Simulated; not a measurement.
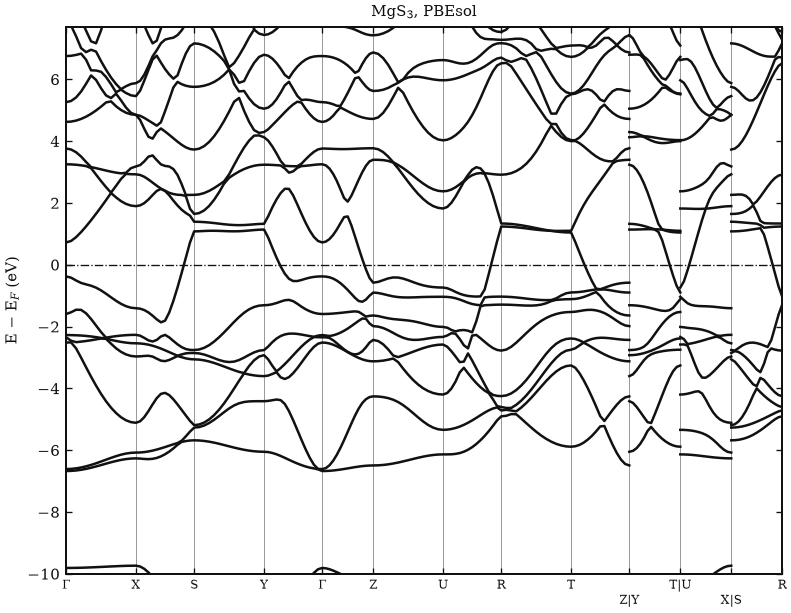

Band structure. Energies are counted from the Fermi level.

What lattice type does the k path imply?

A primitive orthorhombic lattice: the path Γ–X–S–Y–Γ–Z–U–R–T–Z|Y–T|U–X|S–R runs through the special points of its Brillouin zone.

System: MgS$_{3}$, space group Pmm2, 4 atoms in the cell.

```cif
data_structure
_symmetry_space_group_name_H-M 'Pmm2'
_symmetry_Int_Tables_number 25
_cell_length_a 4.3999
_cell_length_b 5.0237
_cell_length_c 3.6644
_cell_angle_alpha 90.000
_cell_angle_beta 90.000
_cell_angle_gamma 90.000
_cell_volume 81.00
loop_
_atom_site_label
_atom_site_type_symbol
_atom_site_symmetry_multiplicity
_atom_site_Wyckoff_symbol
_atom_site_fract_x
_atom_site_fract_y
_atom_site_fract_z
_atom_site_occupancy
S1 S 1 d 0.50000 0.50000 0.65472 1
S2 S 1 a 0.00000 0.00000 0.34525 1
S3 S 1 c 0.50000 0.00000 0.55686 1
Mg1 Mg 1 b 0.00000 0.50000 0.10984 1
```

Level of theory: PBEsol, built-in PAW, no spin polarisation, no spin-orbit coupling, 5×5×6 k mesh, 420 eV cutoff, Fermi-Dirac smearing of 0.05 eV.

Is there a gap at the Fermi level?

A metal: 2 bands cross the Fermi level along this path.

Which levels at S lie nearest to the Fermi level?

At S the nearest levels lie 2.76 eV below and 1.08 eV above the Fermi level.

On which lines of the path do bands cross the Fermi level?

Bands cross the Fermi level on X–S, Y–Γ, Γ–Z, U–R, T–Z, Y–T, U–X and S–R, and not on Γ–X, S–Y, Z–U and R–T.

The PAW data sets were made with another functional. A semilocal functional can make such a compound a metal by letting its bands overlap. The k mesh is thin for a metal, so its Fermi level is uncertain. The cell is under a strain of +4 % (biaxial). The cell is at −6 GPa in this functional. The cell comes from a database of computed structures, and whether it is the stable form of this composition wasn't checked. In reduced coordinates of the cell that was run, X is (0, 0, 0.5), S is (0.5, 0, 0.5), Y is (0.5, 0, 0), Z is (0, 0.5, 0), U is (0, 0.5, 0.5), R is (0.5, 0.5, 0.5) and T is (0.5, 0.5, 0).

Time and hardware: the PBEsol band structure behind this (4 atoms in its input) took 4.8 s on 2 threads of Intel Xeon 6975P-C (Granite Rapids), with a peak memory of 0.43 GiB. Command: `dft run input.yaml --threads 2 --pin off --max-ram 5632MiB --backend cpu --events-out ev --progress --plain --runs-dir out`. The host was shared, so the time is rough. The program was a development build.
